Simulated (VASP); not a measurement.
# Dynamics of Tl (Thallium) at finite temperature, part 3 of 3

Aim: follow Tl (Thallium) in time and read averages from the run. The start is a cell from a database of measured crystal structures.

VASP 6.6.1; PBEsol; plane waves and PAW (Tl).

So far. Step 2 (Relax the host): The run ended after 5 ionic steps, 0.000 eV below its first step, once forces and stress met EDIFFG = -0.02.

## (3) Molecular dynamics (continued)

The trajectory, sampled:

```csv
time (fs),T (K),potential (meV/atom)
2.0,1600,0.0
18.0,1680,3.7
34.0,1384,11.1
50.0,1614,16.4
66.0,1803,26.9
82.0,1336,39.5
98.0,1183,46.5
114.0,1131,51.4
128.0,1614,58.2
144.0,1387,59.2
160.0,1519,58.1
176.0,1317,60.0
192.0,1260,65.4
208.0,1238,73.0
224.0,1396,82.0
240.0,1517,93.7
```

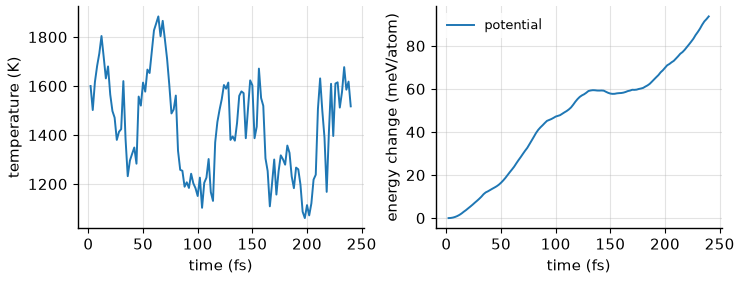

Temperature and energies against time.

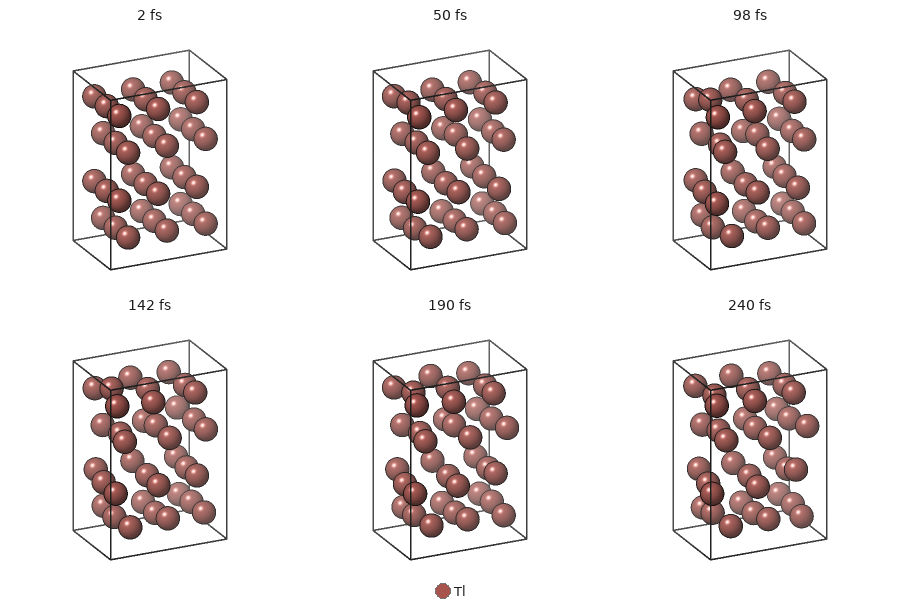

6 frames of the run.

Mean square displacement at the end: Tl 0.10 Å².

Positions (Å) and forces (eV/Å) at 240.0 fs:

```xyz
36
Lattice="10.311 0.000 0.000 -5.156 8.930 0.000 0.000 0.000 11.097" Properties=species:S:1:pos:R:3:forces:R:3 pbc="T T T"
Tl    1.724    1.297    4.299    0.130   -0.457    0.124
Tl    1.616    1.083    9.719    0.294   -0.345    0.033
Tl   -0.012    3.982    4.235   -0.298    0.196   -0.099
Tl   -0.009    3.854    9.959    0.571    0.303   -0.638
Tl   -1.639    7.136    4.159   -0.350   -0.040   -0.246
Tl   -1.887    6.817    9.633    0.020    0.281    0.112
Tl    5.087    1.096    3.971    0.208    0.025    0.688
Tl    4.907    1.553    9.675    0.543   -1.249    1.451
Tl    3.214    4.273    3.980    0.444   -0.048    0.432
Tl    3.546    4.108    9.735   -0.395    0.393    0.096
Tl    1.581    7.172    4.020   -0.074   -0.393    0.344
Tl    1.817    6.937    9.557   -0.877   -0.214    0.079
Tl    8.797    0.472    4.017   -0.012    0.723   -0.090
Tl    8.733    0.789    9.758   -0.183    0.282    0.151
Tl    6.862    3.949    3.968    0.230    0.035    0.450
Tl    7.307    3.647    9.676   -0.389    0.292   -0.183
Tl    5.245    6.866    4.657   -0.548   -0.131   -2.099
Tl    5.023    6.768    9.657    0.623    0.100    0.213
Tl   -0.027    1.977    1.416   -0.335   -0.249    0.302
Tl    0.246    1.868    6.893   -0.387    0.364    0.252
Tl   -1.679    4.914    1.283    0.051    0.250    0.506
Tl   -1.692    5.171    6.776    0.314   -0.797    0.095
Tl   -3.448    7.820    1.394   -0.180    0.070    0.038
Tl   -3.751    7.751    6.911    1.324    1.604    1.168
Tl    3.173    1.849    1.670    0.206    0.042   -0.729
Tl    3.795    2.095    7.156   -1.275    0.065   -1.393
Tl    1.924    4.866    1.281   -0.608   -0.005   -0.155
Tl    2.067    4.929    6.875   -0.172   -0.054    0.057
Tl   -0.054    7.928    1.355   -0.184    0.060   -0.521
Tl   -0.093    7.700    6.979    0.300    0.568    0.077
Tl    6.566    2.237    1.407    0.256   -0.569   -0.360
Tl    6.681    1.915    7.066    1.098   -0.207   -0.657
Tl    5.133    5.060    1.476    0.162    0.192   -0.107
Tl    5.562    5.062    6.871   -0.633   -1.676    0.745
Tl    3.121    7.745    1.167    0.460    0.414    0.284
Tl    3.368    8.055    7.104   -0.332    0.173   -0.419
```

This step gave:

| Property | Result |
| --- | --- |
| electronic cycles | 494 |
| electrons | 108 |
| mean temperature over the second half | 1398 K |
| mean potential energy over the second half | -2.584 eV/atom |

Second half of the stage. Table of pair distribution g(r), Tl-Tl by r; read off at these points:

```csv
r (Å),"pair distribution g(r), Tl-Tl"
2.500,0
2.750,0.0403
3.000,0.667
3.250,3.64
3.386,4.38
3.500,3.03
3.557,3.45
3.750,1.21
4.000,0.215
4.250,0.00392
4.500,0.405
4.750,0.932
4.929,1.05
5.000,0.706
5.250,0.318
5.500,0.662
5.750,1.56
```

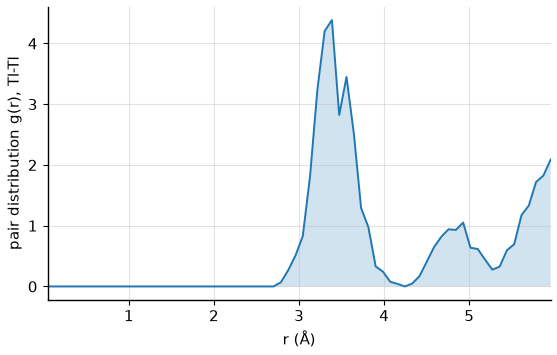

Pair distribution g(r), Tl-Tl against r.

Beyond half the shortest lattice vector, 5.2 Å, g(r) counts periodic images.

From every step, with the plain mean of all displacements taken off; figures from the saved frames alone differ a little. Table of mean square displacement, Tl by time:

```csv
time (fs),"mean square displacement, Tl (Å²)"
10,0.0018
20,0.0061
30,0.0111
40,0.0157
50,0.0203
60,0.027
70,0.0346
80,0.0452
90,0.0534
100,0.0583
110,0.061
120,0.0653
130,0.0673
140,0.069
150,0.07
160,0.0711
170,0.0724
180,0.0733
190,0.0762
200,0.079
210,0.0828
220,0.0888
230,0.0959
```

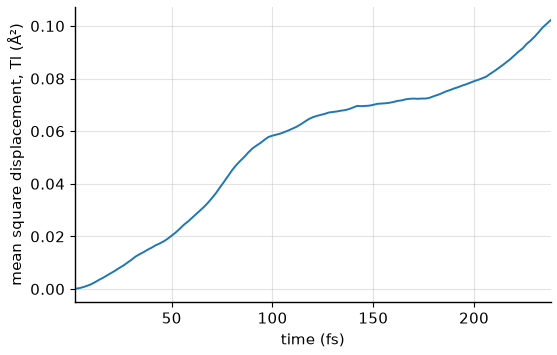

Mean square displacement, Tl, plotted against time.

## (4) Molecular dynamics, bad settings

Input file INCAR:

```
SYSTEM = Tl
PREC = Normal
ENCUT = 220
EDIFF = 1E-04
NELM = 3
ISMEAR = -1
SIGMA = 0.1379
LREAL = Auto
ALGO = Fast
GGA = PS
NBANDS = 80
LWAVE = .FALSE.
LCHARG = .FALSE.
KPAR = 4
LASPH = .TRUE.
IBRION = 0
NSW = 30
POTIM = 2
TEBEG = 600
MDALGO = 1
ANDERSEN_PROB = 0
ISYM = 0
NWRITE = 1
NELMIN = 2
```

Input file POSCAR:

```
Tl
1.0
   10.3114538703      0.0000000000      0.0000000000
   -5.1557269350      8.9299810017      0.0000000000
    0.0000000000      0.0000000000     11.0974218128
Tl
36
Direct
    0.2222222222      0.1111111111      0.3750000000
    0.2222222222      0.1111111111      0.8750000000
    0.2222222222      0.4444444444      0.3750000000
    0.2222222222      0.4444444444      0.8750000000
    0.2222222222      0.7777777778      0.3750000000
    0.2222222222      0.7777777778      0.8750000000
    0.5555555556      0.1111111111      0.3750000000
    0.5555555556      0.1111111111      0.8750000000
    0.5555555556      0.4444444444      0.3750000000
    0.5555555556      0.4444444444      0.8750000000
    0.5555555556      0.7777777778      0.3750000000
    0.5555555556      0.7777777778      0.8750000000
    0.8888888889      0.1111111111      0.3750000000
    0.8888888889      0.1111111111      0.8750000000
    0.8888888889      0.4444444444      0.3750000000
    0.8888888889      0.4444444444      0.8750000000
    0.8888888889      0.7777777778      0.3750000000
    0.8888888889      0.7777777778      0.8750000000
    0.1111111111      0.2222222222      0.1250000000
    0.1111111111      0.2222222222      0.6250000000
    0.1111111111      0.5555555556      0.1250000000
    0.1111111111      0.5555555556      0.6250000000
    0.1111111111      0.8888888889      0.1250000000
    0.1111111111      0.8888888889      0.6250000000
    0.4444444444      0.2222222222      0.1250000000
    0.4444444444      0.2222222222      0.6250000000
    0.4444444444      0.5555555556      0.1250000000
    0.4444444444      0.5555555556      0.6250000000
    0.4444444444      0.8888888889      0.1250000000
    0.4444444444      0.8888888889      0.6250000000
    0.7777777778      0.2222222222      0.1250000000
    0.7777777778      0.2222222222      0.6250000000
    0.7777777778      0.5555555556      0.1250000000
    0.7777777778      0.5555555556      0.6250000000
    0.7777777778      0.8888888889      0.1250000000
    0.7777777778      0.8888888889      0.6250000000
```

Input file KPOINTS:

```
Automatic mesh
0
Gamma
2 2 2
0 0 0
```

Potentials, in the order of the species: Tl (PBE family, release 64).

Run with:

```console
> mpirun -np 4 vasp_std
```

The program printed:

```text
[... set-up lines as in an earlier step ...]
 entering main loop
       N       E                     dE             d eps       ncg     rms          rms(c)
DAV:   1     0.471473812758E+03    0.47147E+03   -0.15308E+04  1280   0.482E+02
DAV:   2    -0.290554049278E+02   -0.50053E+03   -0.47832E+03  1448   0.130E+02
DAV:   3    -0.938849087687E+02   -0.64830E+02   -0.62385E+02  1552   0.528E+01
 -----------------------------------------------------------------------------
|                                                                             |
|           W    W    AA    RRRRR   N    N  II  N    N   GGGG   !!!           |
|           W    W   A  A   R    R  NN   N  II  NN   N  G    G  !!!           |
|           W    W  A    A  R    R  N N  N  II  N N  N  G       !!!           |
|           W WW W  AAAAAA  RRRRR   N  N N  II  N  N N  G  GGG   !            |
|           WW  WW  A    A  R   R   N   NN  II  N   NN  G    G                |
|           W    W  A    A  R    R  N    N  II  N    N   GGGG   !!!           |
|                                                                             |
|     The electronic self-consistency was not achieved in the given           |
|     number of steps (NELM). The forces and other quantities evaluated       |
|     might not be reliable so examine the results carefully. If you find     |
|     spurious results, we suggest increasing NELM, if you were close to      |
|     convergence or switching to a different ALGO or adjusting the           |
|     density mixing parameters otherwise.                                    |
|                                                                             |
 -----------------------------------------------------------------------------

      1 T=   600. E= -.91170110E+02 F= -.93884909E+02 E0= -.93366958E+02  EK= 0.27148E+01 SP= 0.00E+00 SK= 0.00E+00
[...]
|     The electronic self-consistency was not achieved in the given           |
[... from here on, the cycles between the ionic steps are left out ...]
      2 T=   600. E= -.92726496E+02 F= -.95440360E+02 E0= -.94897368E+02  EK= 0.27139E+01 SP= 0.00E+00 SK= 0.00E+00
[...]
|     The electronic self-consistency was not achieved in the given           |
      3 T=   599. E= -.92729332E+02 F= -.95439880E+02 E0= -.94897145E+02  EK= 0.27105E+01 SP= 0.00E+00 SK= 0.00E+00
      5 T=   597. E= -.92736147E+02 F= -.95435896E+02 E0= -.94893626E+02  EK= 0.26997E+01 SP= 0.00E+00 SK= 0.00E+00
      7 T=   593. E= -.92737048E+02 F= -.95419175E+02 E0= -.94878002E+02  EK= 0.26821E+01 SP= 0.00E+00 SK= 0.00E+00
      9 T=   588. E= -.92737367E+02 F= -.95395461E+02 E0= -.94855711E+02  EK= 0.26581E+01 SP= 0.00E+00 SK= 0.00E+00
     11 T=   581. E= -.92737512E+02 F= -.95365150E+02 E0= -.94827148E+02  EK= 0.26276E+01 SP= 0.00E+00 SK= 0.00E+00
     13 T=   573. E= -.92737629E+02 F= -.95328378E+02 E0= -.94792410E+02  EK= 0.25907E+01 SP= 0.00E+00 SK= 0.00E+00
     15 T=   563. E= -.92737756E+02 F= -.95285344E+02 E0= -.94751618E+02  EK= 0.25476E+01 SP= 0.00E+00 SK= 0.00E+00
     17 T=   552. E= -.92737881E+02 F= -.95236285E+02 E0= -.94704964E+02  EK= 0.24984E+01 SP= 0.00E+00 SK= 0.00E+00
     19 T=   540. E= -.92738117E+02 F= -.95181495E+02 E0= -.94652674E+02  EK= 0.24434E+01 SP= 0.00E+00 SK= 0.00E+00
     21 T=   527. E= -.92738261E+02 F= -.95121313E+02 E0= -.94595046E+02  EK= 0.23831E+01 SP= 0.00E+00 SK= 0.00E+00
     23 T=   512. E= -.92738423E+02 F= -.95056146E+02 E0= -.94532422E+02  EK= 0.23177E+01 SP= 0.00E+00 SK= 0.00E+00
     25 T=   497. E= -.92738592E+02 F= -.94986425E+02 E0= -.94465209E+02  EK= 0.22478E+01 SP= 0.00E+00 SK= 0.00E+00
     27 T=   481. E= -.92738868E+02 F= -.94912796E+02 E0= -.94393994E+02  EK= 0.21739E+01 SP= 0.00E+00 SK= 0.00E+00
     29 T=   463. E= -.92739084E+02 F= -.94835742E+02 E0= -.94319265E+02  EK= 0.20967E+01 SP= 0.00E+00 SK= 0.00E+00
     30 T=   455. E= -.92739154E+02 F= -.94796131E+02 E0= -.94280742E+02  EK= 0.20570E+01 SP= 0.00E+00 SK= 0.00E+00
Information: wavefunction orthogonal band   78  0.8860
[...]
prediction of wavefunctions
 wavefunctions rotated
```

Run time: 4.8 min. Hardware: 4 MPI ranks of Intel Xeon Platinum 8559C (Emerald Rapids), shared host; peak memory 2.1 GiB.

From OUTCAR (step 4):

```text
 k-point     1 :       0.0000    0.0000    0.0000
  band No.  band energies     occupation
    ...
     53       4.3227      1.52081
     54       4.3552      1.42988
     55       4.3867      1.33247
     56       4.4767      1.01912
     57       4.5309      0.82453
     58       4.7637      0.22952
     59       4.8336      0.14490
     60       4.8779      0.10719
     61       4.9215      0.07928
     62       4.9333      0.07301
    ...

 POSITION                                       TOTAL-FORCE (eV/Angst)
 -----------------------------------------------------------------------------------
      1.72005      0.99730      4.23180         0.192140      0.129497      0.068139
      1.69055      1.00831      9.61774         0.104558     -0.127565      0.005567
      0.02543      3.98709      4.08332        -0.148348     -0.014499      0.163037
     -0.05245      4.02460      9.61138         0.085536     -0.336649      0.206876
     -1.68207      6.91111      4.18586         0.019292      0.040462     -0.183072
     -1.56302      6.92536      9.78831        -0.378789      0.203000     -0.204767
      5.28334      1.12984      4.08939        -0.398259     -0.269851      0.088854
      5.13185      1.02030      9.67385         0.262215     -0.428139      0.110532
      3.33388      3.97881      4.30082        -0.013425      0.028177     -0.288804
      3.60228      3.78936      9.62994        -0.269178      0.389815      0.165621
      1.71134      7.00353      4.13377        -0.019988     -0.075508     -0.021387
      1.76398      6.74948      9.80899         0.172453      0.249236     -0.315741
      8.49371      1.06890      4.12345         0.191758      0.078269      0.114511
      8.80017      0.83891      9.74216        -0.330966      0.121528      0.000064
[...]
-----------------------------------------------------------------------------------
    total drift:                               -0.000427      0.000565      0.000426

  FREE ENERGIE OF THE ION-ELECTRON SYSTEM (eV)
  ---------------------------------------------------
  free  energy   TOTEN  =       -94.7961309594 eV

  energy  without entropy=      -93.7653529881  energy(sigma->0) =      -94.28074197

[... 6 parts as in an earlier step ...]

[... 9 further parts left out ...]
[key lines of the parts left out:]
E-fermi :   4.4820
```

Some steps ended short of EDIFF, so their forces, and the trajectory built on them, are unreliable. The fault in the input: too few electronic steps.

## (5) What came out

```
stage 1 (andersen, 1600 to 1600 K) : mean temperature over the second half 1398 K
```

Over the second half of the last stage the temperature averages 1398 K, against a target of 1600 K at its end. The stage lasts 238 fs, and over its second half the mean square displacements average 0.077 Å² for Tl. The run is short and the cell small, so averages carry sampling noise and a crystal can overheat past its melting point. The potential energy still drifts in the second half, so the structure has not settled and the averages are not those of equilibrium. Pair distances beyond half the cell's width count periodic images.

[Lines on the potential files, build, host, timing and source positions are cut from VASP's logs without a mark.]

[Logs are printed without paths, hosts, clocks, repeated set-up lines and the standing remarks that a program may print on its own settings, such as how far it seeks lower states.]

[Hosts, paths, dates, database ids (printed as entryN), source tags and the programs' standing remarks are cut or masked in the printed files.]

[Runs that stopped without an error message from VASP are left out.]
